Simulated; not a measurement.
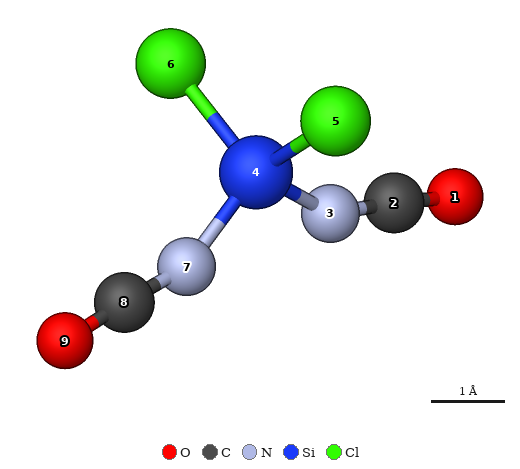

Fig. 1: The input geometry (ball-and-stick view, seen at a tilt; atoms are numbered from 1 in the order of the input).

## Run report: C2Cl2N2O2Si, molecular dynamics

The run: molecular dynamics of C2Cl2N2O2Si, SMILES O=C=N[Si](Cl)(Cl)N=C=O. Method and program: RKS r2SCAN-d3bj/def2-SVP.

The geometry comes from this level: PBE0-D4/def2-TZVP. Figures and captions count atoms from 1; the log counts them from 0 in places.

The input:
```yaml
crystal:
  periodic: [false, false, false]
  atoms:
    - {symbol: O, position_ang: [-1.642595, 0.706645, -3.324146]}
    - {symbol: C, position_ang: [-1.136320, 0.453667, -2.313656]}
    - {symbol: N, position_ang: [-0.609764, 0.135026, -1.284139]}
    - {symbol: Si, position_ang: [0.028193, 0.476120, 0.233691]}
    - {symbol: Cl, position_ang: [1.553403, 1.799237, 0.066099]}
    - {symbol: Cl, position_ang: [-1.404638, 1.265479, 1.428995]}
    - {symbol: N, position_ang: [0.587709, -0.971000, 0.881728]}
    - {symbol: C, position_ang: [1.108324, -1.619462, 1.746115]}
    - {symbol: O, position_ang: [1.604188, -2.292013, 2.548114]}
basis:
  gaussian: {orbitals: def2-SVP}
hamiltonian: {xc: {name: r2SCAN}, dispersion: d3bj}
md: {timestep: 0.5 fs, n_steps: 50, ensemble: nvt_langevin, temperature: 300, initial_velocities: maxwell_boltzmann, friction: 0.01, seed: 270}
```

Run on 4 threads of Arm Neoverse V2, 23 GiB of memory available, shared host.

Run as:
```bash
dft run in.yaml --threads 4 --pin off --events-out ev --progress --plain --max-ram 11315MiB
```

Log:
```
Warning: the engine holds no damping parameters fitted to this dispersion correction and functional, so the run takes those fitted to r2scan beside the three-body term, which d3bj leaves out (hamiltonian.dispersion, under Limitations)
Functional definition: r2SCAN
  name "r2SCAN"
  cite "Furness, Kaplan, Ning, Perdew & Sun, J. Phys. Chem. Lett. 11, 8208 (2020) doi:10.1021/acs.jpclett.0c02405"
  cite "Furness, Kaplan, Ning, Perdew & Sun, J. Phys. Chem. Lett. 11, 9248 (2020) doi:10.1021/acs.jpclett.0c03077"
  parent r2scan
  parameter k0 = 0.174
  parameter k1 = 0.065
  parameter a1 = 4.9479
  exchange = r2scan_x(k0 = k0, k1 = k1, a1 = a1)
  correlation = r2scan_c
1532 factors; their error is unknown
mean field evaluation 1: about -42042.3090 eV, gradient 7.3e1 eV
mean field evaluation 2: about -42029.4943 eV, gradient 1.1e2 eV
mean field evaluation 4: about -42051.9585 eV, gradient 6.8e0 eV
mean field evaluation 8: about -42052.0722 eV, gradient 1.3e-1 eV
mean field evaluation 16: about -42051.9834 eV, gradient 1.0e-4 eV
mean field -42051.98344947 eV, -1545.3818879098 hartree, gradient 3.7e-5 eV, S^2 0.000000; 0 other end points of the search recorded, 0 dependent functions left out
the calculation of the forces begins
reference -42051.98345619 eV, -1545.3818881567 hartree; 45, 45 occupied and 93, 93 virtual orbitals, 1532 factors
md step     0: t =     0.00 fs  T =   266.7 K  F+E_penalty+E_count = -42052.08211061 eV  E_kin = 0.310224 eV  (30 SCF iters)
these checks for a lower state are left out or cut short: starts, cluster_reference, orbital_swaps, neighbouring_geometries, increment
1532 factors; their error is unknown
mean field -42051.98157024 eV, -1545.3818188494 hartree, gradient 2.4e-5 eV, S^2 0.000000; 0 other end points of the search recorded, 0 dependent functions left out
the calculation of the forces begins
reference -42051.98157695 eV, -1545.3818190962 hartree; 45, 45 occupied and 93, 93 virtual orbitals, 1532 factors
md step     1: t =     0.50 fs  T =   267.1 K  F+E_penalty+E_count = -42052.08022925 eV  E_kin = 0.310708 eV  (34 SCF iters)
[... from here on the SCF iterations and repeated set-up lines of each step are left out, up to the last step ...]
md step     2: t =     1.00 fs  T =   258.6 K  F+E_penalty+E_count = -42052.07408608 eV  E_kin = 0.300811 eV  (34 SCF iters)
md step     3: t =     1.50 fs  T =   243.3 K  F+E_penalty+E_count = -42052.06506117 eV  E_kin = 0.283029 eV  (34 SCF iters)
md step     4: t =     2.00 fs  T =   251.9 K  F+E_penalty+E_count = -42052.05485262 eV  E_kin = 0.292995 eV  (35 SCF iters)
md step     5: t =     2.50 fs  T =   229.8 K  F+E_penalty+E_count = -42052.04512000 eV  E_kin = 0.267292 eV  (34 SCF iters)
md step     6: t =     3.00 fs  T =   220.1 K  F+E_penalty+E_count = -42052.03709386 eV  E_kin = 0.256094 eV  (34 SCF iters)
md step     7: t =     3.50 fs  T =   219.3 K  F+E_penalty+E_count = -42052.03082417 eV  E_kin = 0.255121 eV  (35 SCF iters)
md step     8: t =     4.00 fs  T =   214.8 K  F+E_penalty+E_count = -42052.02622069 eV  E_kin = 0.249924 eV  (34 SCF iters)
md step     9: t =     4.50 fs  T =   201.9 K  F+E_penalty+E_count = -42052.02307351 eV  E_kin = 0.234860 eV  (34 SCF iters)
md step    10: t =     5.00 fs  T =   197.5 K  F+E_penalty+E_count = -42052.02053742 eV  E_kin = 0.229815 eV  (35 SCF iters)
md step    11: t =     5.50 fs  T =   195.6 K  F+E_penalty+E_count = -42052.01749375 eV  E_kin = 0.227520 eV  (35 SCF iters)
md step    12: t =     6.00 fs  T =   193.3 K  F+E_penalty+E_count = -42052.01329028 eV  E_kin = 0.224860 eV  (35 SCF iters)
md step    13: t =     6.50 fs  T =   190.7 K  F+E_penalty+E_count = -42052.00739725 eV  E_kin = 0.221888 eV  (35 SCF iters)
md step    14: t =     7.00 fs  T =   199.1 K  F+E_penalty+E_count = -42051.99937336 eV  E_kin = 0.231646 eV  (35 SCF iters)
md step    15: t =     7.50 fs  T =   174.1 K  F+E_penalty+E_count = -42051.98897568 eV  E_kin = 0.202479 eV  (35 SCF iters)
md step    16: t =     8.00 fs  T =   169.2 K  F+E_penalty+E_count = -42051.97826814 eV  E_kin = 0.196784 eV  (35 SCF iters)
md step    17: t =     8.50 fs  T =   167.5 K  F+E_penalty+E_count = -42051.96891724 eV  E_kin = 0.194860 eV  (34 SCF iters)
md step    18: t =     9.00 fs  T =   146.1 K  F+E_penalty+E_count = -42051.96209538 eV  E_kin = 0.169935 eV  (35 SCF iters)
md step    19: t =     9.50 fs  T =   127.7 K  F+E_penalty+E_count = -42051.95865391 eV  E_kin = 0.148615 eV  (36 SCF iters)
md step    20: t =    10.00 fs  T =   123.3 K  F+E_penalty+E_count = -42051.95898216 eV  E_kin = 0.143432 eV  (35 SCF iters)
md step    21: t =    10.50 fs  T =   116.9 K  F+E_penalty+E_count = -42051.96341507 eV  E_kin = 0.135964 eV  (35 SCF iters)
md step    22: t =    11.00 fs  T =   127.8 K  F+E_penalty+E_count = -42051.97149987 eV  E_kin = 0.148667 eV  (34 SCF iters)
md step    23: t =    11.50 fs  T =   141.5 K  F+E_penalty+E_count = -42051.98176028 eV  E_kin = 0.164618 eV  (35 SCF iters)
md step    24: t =    12.00 fs  T =   147.2 K  F+E_penalty+E_count = -42051.99310956 eV  E_kin = 0.171251 eV  (34 SCF iters)
md step    25: t =    12.50 fs  T =   150.2 K  F+E_penalty+E_count = -42052.00381421 eV  E_kin = 0.174742 eV  (34 SCF iters)
md step    26: t =    13.00 fs  T =   158.0 K  F+E_penalty+E_count = -42052.01252681 eV  E_kin = 0.183794 eV  (35 SCF iters)
md step    27: t =    13.50 fs  T =   160.7 K  F+E_penalty+E_count = -42052.01895701 eV  E_kin = 0.186936 eV  (34 SCF iters)
md step    28: t =    14.00 fs  T =   181.6 K  F+E_penalty+E_count = -42052.02295694 eV  E_kin = 0.211253 eV  (34 SCF iters)
md step    29: t =    14.50 fs  T =   170.9 K  F+E_penalty+E_count = -42052.02497923 eV  E_kin = 0.198870 eV  (35 SCF iters)
md step    30: t =    15.00 fs  T =   162.3 K  F+E_penalty+E_count = -42052.02615246 eV  E_kin = 0.188844 eV  (35 SCF iters)
md step    31: t =    15.50 fs  T =   164.2 K  F+E_penalty+E_count = -42052.02651685 eV  E_kin = 0.191076 eV  (35 SCF iters)
md step    32: t =    16.00 fs  T =   166.5 K  F+E_penalty+E_count = -42052.02641559 eV  E_kin = 0.193660 eV  (35 SCF iters)
md step    33: t =    16.50 fs  T =   166.1 K  F+E_penalty+E_count = -42052.02749309 eV  E_kin = 0.193257 eV  (35 SCF iters)
md step    34: t =    17.00 fs  T =   167.7 K  F+E_penalty+E_count = -42052.03065086 eV  E_kin = 0.195145 eV  (35 SCF iters)
md step    35: t =    17.50 fs  T =   165.8 K  F+E_penalty+E_count = -42052.03521302 eV  E_kin = 0.192843 eV  (35 SCF iters)
md step    36: t =    18.00 fs  T =   175.8 K  F+E_penalty+E_count = -42052.04004781 eV  E_kin = 0.204552 eV  (35 SCF iters)
md step    37: t =    18.50 fs  T =   196.2 K  F+E_penalty+E_count = -42052.04460583 eV  E_kin = 0.228275 eV  (33 SCF iters)
md step    38: t =    19.00 fs  T =   205.7 K  F+E_penalty+E_count = -42052.04923731 eV  E_kin = 0.239295 eV  (34 SCF iters)
md step    39: t =    19.50 fs  T =   212.7 K  F+E_penalty+E_count = -42052.05351178 eV  E_kin = 0.247484 eV  (35 SCF iters)
md step    40: t =    20.00 fs  T =   208.4 K  F+E_penalty+E_count = -42052.05549012 eV  E_kin = 0.242441 eV  (35 SCF iters)
md step    41: t =    20.50 fs  T =   205.2 K  F+E_penalty+E_count = -42052.05549947 eV  E_kin = 0.238708 eV  (35 SCF iters)
md step    42: t =    21.00 fs  T =   189.3 K  F+E_penalty+E_count = -42052.05470530 eV  E_kin = 0.220258 eV  (35 SCF iters)
md step    43: t =    21.50 fs  T =   196.5 K  F+E_penalty+E_count = -42052.05269702 eV  E_kin = 0.228626 eV  (35 SCF iters)
md step    44: t =    22.00 fs  T =   213.2 K  F+E_penalty+E_count = -42052.04931472 eV  E_kin = 0.248027 eV  (35 SCF iters)
md step    45: t =    22.50 fs  T =   212.0 K  F+E_penalty+E_count = -42052.04487634 eV  E_kin = 0.246641 eV  (35 SCF iters)
md step    46: t =    23.00 fs  T =   204.1 K  F+E_penalty+E_count = -42052.03996336 eV  E_kin = 0.237380 eV  (35 SCF iters)
md step    47: t =    23.50 fs  T =   210.3 K  F+E_penalty+E_count = -42052.03614197 eV  E_kin = 0.244664 eV  (34 SCF iters)
md step    48: t =    24.00 fs  T =   222.5 K  F+E_penalty+E_count = -42052.03339462 eV  E_kin = 0.258829 eV  (35 SCF iters)
md step    49: t =    24.50 fs  T =   214.3 K  F+E_penalty+E_count = -42052.03096457 eV  E_kin = 0.249310 eV  (35 SCF iters)
these checks for a lower state are left out or cut short: starts, cluster_reference, orbital_swaps, neighbouring_geometries, increment
1532 factors; their error is unknown
mean field -42051.93216483 eV, -1545.3800032343 hartree, gradient 1.7e-5 eV, S^2 0.000000; 0 other end points of the search recorded, 0 dependent functions left out
the calculation of the forces begins
reference -42051.93217161 eV, -1545.3800034832 hartree; 45, 45 occupied and 93, 93 virtual orbitals, 1532 factors
1532 factors; their error is unknown
mean field evaluation 416: about -42042.3718 eV, gradient 7.2e1 eV
mean field -42051.93216483 eV, -1545.3800032343 hartree, gradient 1.7e-5 eV, S^2 0.000000; 1 other end points of the search recorded, 0 dependent functions left out
the calculation of the forces begins
reference -42051.93217161 eV, -1545.3800034832 hartree; 45, 45 occupied and 93, 93 virtual orbitals, 1532 factors
md step    50: t =    25.00 fs  T =   193.9 K  F+E_penalty+E_count = -42052.02952257 eV  E_kin = 0.225541 eV  (34 SCF iters)
```

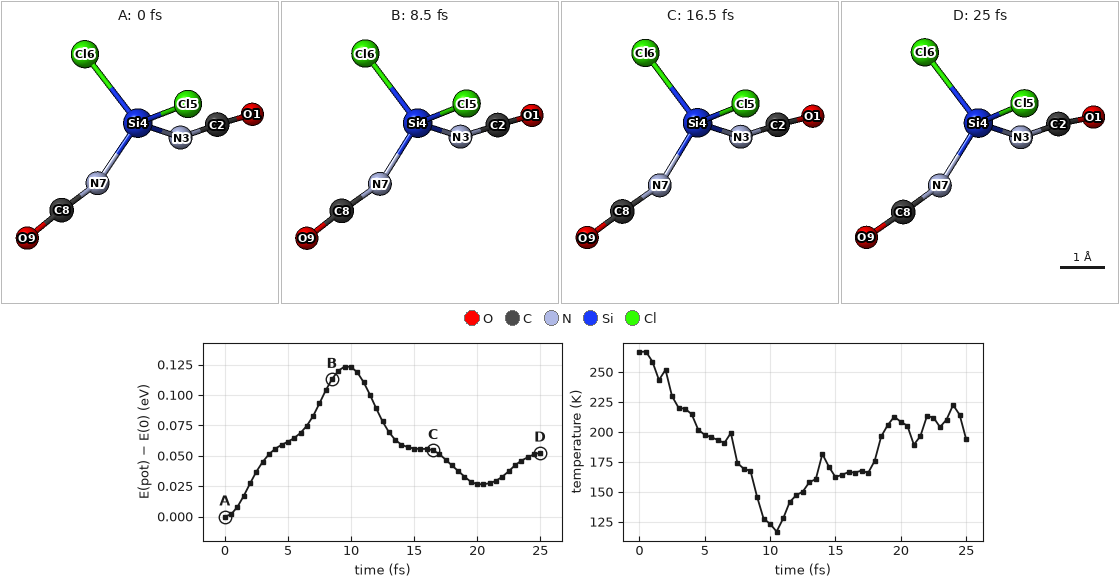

Fig. 2: Frames of the molecular dynamics (ball-and-stick, seen at a tilt) above the curves, on which the letters mark them. The trajectory kept here has 51 frames over 25 fs. The temperature starts at 267 K, ranges from 117 to 267 K and averages 187 K over the second half. The potential energy ends 0.053 eV above its first value. After an unweighted best fit of the last frame on the first, the root-mean-square displacement is 0.07 Å, and Cl5 has moved furthest (0.15 Å).

```
Total energy: -42052.02952934 eV, -1545.3835813139 hartree
Atom 0 at    -1.699762     0.637895    -3.393599 Å, force    -0.504544     0.319333    -0.798011 eV/Å
Atom 1 at    -1.209867     0.457193    -2.361738 Å, force     1.396518    -0.916177     2.314075 eV/Å
Atom 2 at    -0.660419     0.137236    -1.306372 Å, force    -0.483361     0.909068    -0.889617 eV/Å
Atom 3 at     0.019603     0.493528     0.233944 Å, force    -0.251317    -0.088686    -0.337319 eV/Å
Atom 4 at     1.564164     1.850845     0.202814 Å, force    -0.150471    -0.091270    -0.228445 eV/Å
Atom 5 at    -1.426836     1.288745     1.469733 Å, force     0.143075    -0.215316    -0.160490 eV/Å
Atom 6 at     0.628714    -0.983221     0.820059 Å, force     0.483340    -0.466057     0.709242 eV/Å
Atom 7 at     1.176649    -1.617629     1.709199 Å, force    -0.915324     0.725945    -0.574546 eV/Å
Atom 8 at     1.634007    -2.259448     2.565960 Å, force     0.282083    -0.176840    -0.034890 eV/Å
Dipole moment:     0.001697     0.043899    -0.027248 e Å
```

Trajectory as extended XYZ (Å, eV, eV/Å), 11 of the 51 frames kept, from step=0 to step=50:
```
9
Properties=species:S:1:pos:R:3:forces:R:3 step=0 time_fs=0.0 energy=-42052.08211 temperature=266.7
O    -1.6426    0.7066   -3.3241   -0.4180   0.2045  -0.8337
C    -1.1363    0.4537   -2.3137   -0.0620  -0.0009  -0.1385
N    -0.6098    0.1350   -1.2841    0.2280  -0.2150   0.4190
Si    0.0282    0.4761    0.2337   -0.0033  -0.0395  -0.0181
Cl    1.5534    1.7992    0.0661    0.3612   0.3182  -0.0372
Cl   -1.4046    1.2655    1.4290   -0.3386   0.1918   0.2851
N     0.5877   -0.9710    0.8817   -0.2342   0.2118  -0.4170
C     1.1083   -1.6195    1.7461    0.0596  -0.1133   0.0815
O     1.6042   -2.2920    2.5481    0.4073  -0.5576   0.6589
9
Properties=species:S:1:pos:R:3:forces:R:3 step=5 time_fs=2.5 energy=-42052.04512 temperature=229.8
O    -1.6437    0.6950   -3.3254   -0.0169   0.0285  -0.0752
C    -1.1314    0.4457   -2.3067   -1.4334   0.6798  -2.8010
N    -0.6163    0.1400   -1.2911    1.0677  -0.7474   2.0870
Si    0.0103    0.4678    0.2246    0.5723   0.3871   0.2439
Cl    1.5564    1.8034    0.0796    0.0362   0.0666  -0.0657
Cl   -1.4025    1.2719    1.4290   -0.3985   0.1489   0.2776
N     0.6021   -0.9649    0.8693   -0.1604  -0.1587  -0.0985
C     1.1064   -1.6210    1.7420    0.5005  -0.5086   0.6002
O     1.6120   -2.2935    2.5539   -0.1675   0.1038  -0.1684
9
Properties=species:S:1:pos:R:3:forces:R:3 step=10 time_fs=5.0 energy=-42052.02054 temperature=197.5
O    -1.6457    0.6850   -3.3258   -0.1971   0.1025  -0.5056
C    -1.1327    0.4400   -2.3126   -1.0874   0.4965  -2.0126
N    -0.6200    0.1452   -1.2880    0.6944  -0.7326   1.2773
Si   -0.0069    0.4613    0.2173    1.1280   0.8040   0.6455
Cl    1.5583    1.8084    0.0941   -0.2132  -0.1208  -0.0851
Cl   -1.4015    1.2758    1.4308   -0.4687   0.1324   0.3089
N     0.6131   -0.9587    0.8566    0.0921  -0.7419   0.4715
C     1.1070   -1.6250    1.7370    0.6397  -0.5065   0.7068
O     1.6184   -2.2947    2.5598   -0.5877   0.5664  -0.8066
9
Properties=species:S:1:pos:R:3:forces:R:3 step=15 time_fs=7.5 energy=-42051.98898 temperature=174.1
O    -1.6503    0.6743   -3.3267   -0.7921   0.3774  -1.7537
C    -1.1383    0.4399   -2.3268    0.3742  -0.2570   1.0480
N    -0.6211    0.1484   -1.2804   -0.3698  -0.3629  -0.9917
Si   -0.0194    0.4565    0.2137    1.5794   1.1024   1.0301
Cl    1.5598    1.8143    0.1088   -0.3781  -0.2438  -0.0969
Cl   -1.3999    1.2794    1.4334   -0.5316   0.1269   0.3602
N     0.6237   -0.9560    0.8435    0.3859  -1.3479   1.1235
C     1.1092   -1.6315    1.7342    0.3608   0.0831   0.1224
O     1.6230   -2.2918    2.5629   -0.6289   0.5218  -0.8420
9
Properties=species:S:1:pos:R:3:forces:R:3 step=20 time_fs=10.0 energy=-42051.95898 temperature=123.3
O    -1.6580    0.6666   -3.3336   -0.9014   0.4317  -1.9958
C    -1.1445    0.4434   -2.3356    1.0326  -0.6220   2.4414
N    -0.6230    0.1516   -1.2755   -0.9912  -0.0905  -2.3100
Si   -0.0276    0.4566    0.2155    1.8941   1.0960   1.1903
Cl    1.5618    1.8191    0.1233   -0.4826  -0.3193  -0.1049
Cl   -1.3998    1.2831    1.4367   -0.5841   0.1299   0.4107
N     0.6316   -0.9589    0.8336    0.3759  -1.4078   1.2583
C     1.1124   -1.6353    1.7306    0.1146   0.5502  -0.3431
O     1.6275   -2.2829    2.5620   -0.4579   0.2317  -0.5468
9
Properties=species:S:1:pos:R:3:forces:R:3 step=25 time_fs=12.5 energy=-42052.00381 temperature=150.2
O    -1.6679    0.6599   -3.3454   -0.2645   0.1981  -0.7347
C    -1.1487    0.4459   -2.3333    0.1566  -0.3067   0.6734
N    -0.6298    0.1515   -1.2804   -0.5941  -0.0795  -1.4360
Si   -0.0286    0.4598    0.2198    1.8930   0.8416   0.9539
Cl    1.5638    1.8230    0.1372   -0.5356  -0.3650  -0.1265
Cl   -1.4012    1.2857    1.4402   -0.5734   0.1063   0.3953
N     0.6360   -0.9663    0.8294    0.0986  -0.9720   0.8749
C     1.1155   -1.6366    1.7263    0.1528   0.5363  -0.2609
O     1.6323   -2.2743    2.5605   -0.3334   0.0408  -0.3392
9
Properties=species:S:1:pos:R:3:forces:R:3 step=30 time_fs=15.0 energy=-42052.02615 temperature=162.3
O    -1.6780    0.6543   -3.3584    0.4800  -0.0492   0.7715
C    -1.1537    0.4470   -2.3276   -1.1192   0.1830  -1.9495
N    -0.6408    0.1479   -1.2884    0.1851  -0.1850   0.2261
Si   -0.0255    0.4661    0.2239    1.7603   0.3836   0.6698
Cl    1.5645    1.8278    0.1504   -0.5503  -0.3825  -0.1571
Cl   -1.4055    1.2873    1.4440   -0.4997   0.0558   0.3268
N     0.6420   -0.9762    0.8307   -0.4583  -0.0262  -0.0421
C     1.1232   -1.6361    1.7205    0.3261   0.2198   0.2055
O     1.6357   -2.2660    2.5583   -0.1240  -0.1993  -0.0511
9
Properties=species:S:1:pos:R:3:forces:R:3 step=35 time_fs=17.5 energy=-42052.03521 temperature=165.8
O    -1.6847    0.6497   -3.3667    0.4678  -0.0181   0.8134
C    -1.1632    0.4484   -2.3322   -1.1978   0.2013  -2.2110
N    -0.6489    0.1451   -1.2976    0.5613  -0.1056   1.0508
Si   -0.0180    0.4729    0.2282    1.4322   0.0037   0.2934
Cl    1.5654    1.8331    0.1633   -0.5151  -0.3685  -0.1760
Cl   -1.4102    1.2877    1.4491   -0.3804  -0.0083   0.2324
N     0.6448   -0.9851    0.8340   -0.9582   0.8867  -0.9793
C     1.1355   -1.6327    1.7131    0.5320  -0.2638   0.8676
O     1.6376   -2.2601    2.5567    0.0581  -0.3274   0.1087
9
Properties=species:S:1:pos:R:3:forces:R:3 step=40 time_fs=20.0 energy=-42052.05549 temperature=208.4
O    -1.6864    0.6450   -3.3713   -0.3202   0.2806  -0.6499
C    -1.1799    0.4523   -2.3468    0.2075  -0.4010   0.4143
N    -0.6544    0.1427   -1.3031    0.2029   0.2875   0.3854
Si   -0.0069    0.4807    0.2314    0.9120  -0.2219  -0.0231
Cl    1.5657    1.8375    0.1769   -0.4060  -0.2873  -0.1888
Cl   -1.4163    1.2880    1.4566   -0.2080  -0.0830   0.1085
N     0.6441   -0.9885    0.8361   -1.0237   1.1834  -1.2573
C     1.1496   -1.6295    1.7081    0.4132  -0.3585   1.0160
O     1.6363   -2.2586    2.5576    0.2224  -0.3997   0.1949
9
Properties=species:S:1:pos:R:3:forces:R:3 step=45 time_fs=22.5 energy=-42052.04488 temperature=212.0
O    -1.6894    0.6409   -3.3804   -0.8586   0.4596  -1.6255
C    -1.1973    0.4552   -2.3594    1.4754  -0.9243   2.7062
N    -0.6563    0.1397   -1.3051   -0.3488   0.6983  -0.6422
Si    0.0061    0.4867    0.2334    0.3084  -0.1530  -0.2436
Cl    1.5646    1.8440    0.1896   -0.2760  -0.1879  -0.2027
Cl   -1.4220    1.2882    1.4634   -0.0302  -0.1517  -0.0224
N     0.6374   -0.9855    0.8292   -0.2804   0.3455  -0.2766
C     1.1638   -1.6253    1.7077   -0.3179   0.3079   0.1046
O     1.6346   -2.2590    2.5607    0.3282  -0.3945   0.2023
9
Properties=species:S:1:pos:R:3:forces:R:3 step=50 time_fs=25.0 energy=-42052.02952 temperature=193.9
O    -1.6998    0.6379   -3.3936   -0.5045   0.3193  -0.7980
C    -1.2099    0.4572   -2.3617    1.3965  -0.9162   2.3141
N    -0.6604    0.1372   -1.3064   -0.4834   0.9091  -0.8896
Si    0.0196    0.4935    0.2339   -0.2513  -0.0887  -0.3373
Cl    1.5642    1.8508    0.2028   -0.1505  -0.0913  -0.2284
Cl   -1.4268    1.2887    1.4697    0.1431  -0.2153  -0.1605
N     0.6287   -0.9832    0.8201    0.4833  -0.4661   0.7092
C     1.1766   -1.6176    1.7092   -0.9153   0.7259  -0.5745
O     1.6340   -2.2594    2.5660    0.2821  -0.1768  -0.0349
```

Summary:

- outcome: finished
- mean temperature over the second half: 187 K
- trajectory: 50 steps, 25 fs
- ensemble: nvt_langevin
- temperature in the input: 300 K
- time step: 0.5 fs
- potential energy (last step): −42052.0295 eV
- mean-field energy (last step): −42051.9322 eV
- dispersion energy (last step): −0.0974 eV
- SCF solution under orbital rotations (last step): stable
- largest force (length of the vector) (last step): 2.854 eV/Å
- dipole moment (last step): 0.25 D
- wall time: 3 min (CPU time 11 min)
- peak memory: 0.25 GiB

The program warns: the dispersion correction has no parameters fitted for this combination and takes those fitted for r2SCAN with other terms. So short a trajectory is not equilibrated. The logged temperature at the start can lie below the typed one, since it is counted over all degrees of freedom. The temperature stays far from the 300 K of the thermostat over the second half: the run isn't equilibrated.
